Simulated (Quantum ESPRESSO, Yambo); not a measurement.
Two runs on RbCl (Fm-3m).

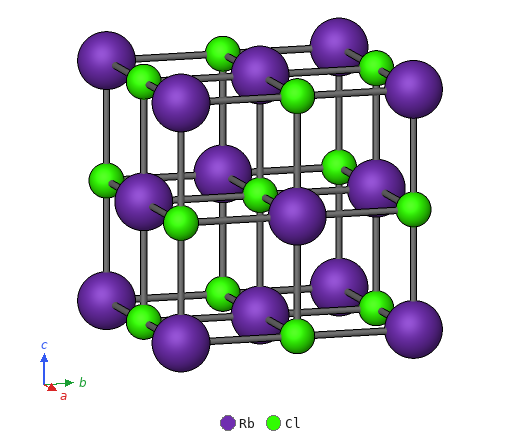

The structure (rubidium purple, chlorine green). Some periodic images of atoms are drawn too.

The structure is cubic, space group Fm-3m (No. 225). Conventional cell: a = 6.579 Å, b = 6.579 Å, c = 6.579 Å, α = 90.00°, β = 90.00°, γ = 90.00°. Nearest to Rb lie 6 Cl at 3.29 Å. Cl has 6 Rb at 3.29 Å nearest. Farther neighbours and most contacts between anions are not listed.

```
Rb Cl
1.0
     0.00000    3.28950    3.28950
     3.28950    0.00000    3.28950
     3.28950    3.28950    0.00000
Rb Cl
1 1
Direct
  0.00000 0.00000 0.00000
  0.50000 0.50000 0.50000
```

The cell and positions come from the Crystallography Open Database and are kept as given unless a step says otherwise.

The first (Yambo, G0W0 on PBE, norm-conserving files, 4×4×4 mesh, 268 bands, screening to 217.7 eV, Godby-Needs plasmon pole) moved the gap on the mesh from 5.00 eV to 7.89 eV.

**Question.** What gap does the second give (Yambo, G0W0 on PBE, norm-conserving files, 4×4×4 mesh, 646 bands, screening to 340.1 eV, Godby-Needs plasmon pole)?

7.99 eV, that is +0.10 eV from the first. More bands and a higher cutoff deepen the correlation part, unequally for the two edges.

In the G0W0 run levels were corrected at 1 k point alone, so a gap called «on the mesh» is the least over those, and an edge elsewhere would be missed.

The many-body steps are scalar-relativistic: spin-orbit coupling is not in them.

Wall times in the study that this comes from, which may hold more runs than are used here (PBE, RbCl, 2 atoms, cutoff 50 Ry), all on 4 MPI ranks of Arm Neoverse V2, shared host:

| program | run | k-mesh | bands | wall time |
| --- | --- | --- | --- | --- |
| Quantum ESPRESSO's pw.x | SCF | 6×6×6 | – | 2.9 s |
| Quantum ESPRESSO's pw.x | states at fixed density | 4×4×4 | 646 | 85 s |

Each time is that of one step. Some steps read the files of earlier runs, which need not all be listed here.

[Paths, hosts, dates, memory and timing lines, banners, echoed tables and standing remarks are left out of the program output.]

[Logs are printed without paths, hosts, clocks, repeated set-up lines and the standing remarks that a program may print on its own settings, such as how far it seeks lower states.]

[Runs of the session that timed out or met a known fault of the program may be left out.]

[Hosts, paths, dates, database ids (printed as entryN), source tags and the programs' standing remarks are cut or masked in the printed files.]

[This study's Quantum ESPRESSO runs used version 7.5.]
